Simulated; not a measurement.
# Ge_Ga in GaBO₃: formation energy and charge states

Ge on a Ga site (Ge_Ga) in GaBO₃ (R3̄c), in a supercell of 80 atoms. The total energies were computed with PBEsol. Formation energies are given with chemical potentials of the pure elements. For Ga that is the Ga-rich limit. Other conditions shift all charge states alike, by an amount that depends on the compounds of Ge too. The solid line is the lowest formation energy, dotted lines continue each charge state, and the slope is the charge.

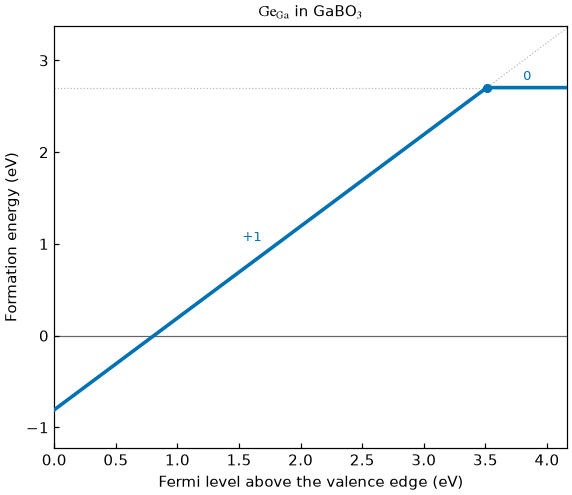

From the valence edge to the conduction edge the lowest charge state goes +1 → 0. The transition level is ε(+1/0) = 3.51 eV above the valence edge. The formation energy is negative below about 0.8 eV; the crystal would take up the defect until the Fermi level leaves that range.

| charge state | formation energy at the valence edge (eV) | at the conduction edge (eV) |
| --- | --- | --- |
| +1 | −0.81 | 3.36 |
| 0 | 2.70 | 2.70 |

Charge states from +1 to 0 were run. The corrections for finite cell size reach 0.24 eV. The gap of 4.17 eV is that of PBEsol, which is as a rule too small; with a hybrid functional levels can move by an eV or more too. The chemical potential of Ge is that of the pure element; where a compound with the host's elements holds it more firmly, the true limit is lower, which raises all these energies alike and leaves the levels alone. Whether GaBO₃ takes this structure at room conditions isn't tested here.

Wall times in the study that this comes from, which may hold more runs than are used here, all on 4 threads of Arm Neoverse V2, shared host:

| run | level | formula | atoms | charge | k-mesh | cutoff | runs | wall time |
| --- | --- | --- | --- | --- | --- | --- | --- | --- |
| relaxation of atoms | PBEsol, spin-polarised | Ga15GeB16O48 | 80 | 0 | 1×1×1 | 420 eV | 1 | 1.8 min |
| relaxation of atoms | PBEsol | Ga15GeB16O48 | 80 | +1 | 1×1×1 | 420 eV | 1 | 55 s |
| relaxation of atoms | PBEsol | GaBO3 | 10 in the unit cell | 0 | 1×1×1 | 420 eV | 1 | 15 s |
| SCF and bands | PBEsol | GaBO3 | 10 | 0 | 7×7×7 | 420 eV | 2 | 6.4 s each |
| SCF and fields at the nuclei, from a saved state | PBEsol, spin-polarised | Ga15GeB16O48 | 80 | 0 | 2×2×2 | 420 eV | 1 | 2.9 min |
| SCF, from a saved state | PBEsol | Ga15GeB16O48 | 80 | +1 | 2×2×2 | 420 eV | 1 | 71 s |
| SCF, from a saved state | PBEsol, spin-polarised | Ga15GeB16O48 | 80 | 0 | 2×2×2 | 420 eV | 1 | 2.7 min |
| SCF | PBEsol | GaBO3 | 80 | 0 | 2×2×2 | 420 eV | 1 | 19 s |
| place-levels (post-processing) | PBEsol | Ga15GeB16O48 | 80 | 0 | – | – | 1 | 0.21 s |

Each time is that of one step. Some steps read the files of earlier runs, which need not all be listed here.
